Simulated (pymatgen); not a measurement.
# Two forms of Li₂MnP₂O₇ told apart by their powder lines

Li₂MnP₂O₇ is shown here in two structures: tetragonal P4̄2₁m with a = 7.834 Å and c = 5.121 Å, and triclinic P1 with a = 6.816 Å, b = 7.255 Å, c = 8.212 Å, α = 63.8°, β = 65.5° and γ = 90.0°; both cells were computed by DFT. Both X-ray powder patterns were calculated from the crystal structure from 1° to 12° for Mo Kα radiation (0.7107 Å) (kinematic theory, neutral, spherical atoms, B factors of 1.2 to 2.0 Å²). Lines under 1 % of the strongest are left out.

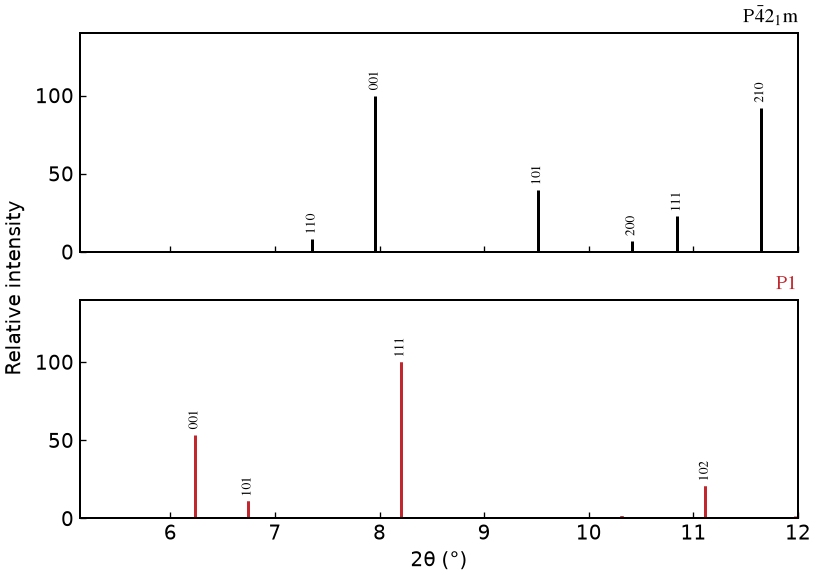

A line at 9.51° (40 %) points to P4̄2₁m: P1 has none within 0.6° of it. A line at 6.24° (54 %) points to P1: P4̄2₁m has none within 0.6° of it. The P4̄2₁m form takes 13.1 Å³ an atom, the P1 form 13.5 Å³. The simulation doesn't tell which of the two is stable.

What the underlying runs cost (pymatgen, X-ray powder pattern, Li2MnP2O7): 2 runs, 1.5 to 1.6 s each, on 1 thread of Arm Neoverse V1, shared host.
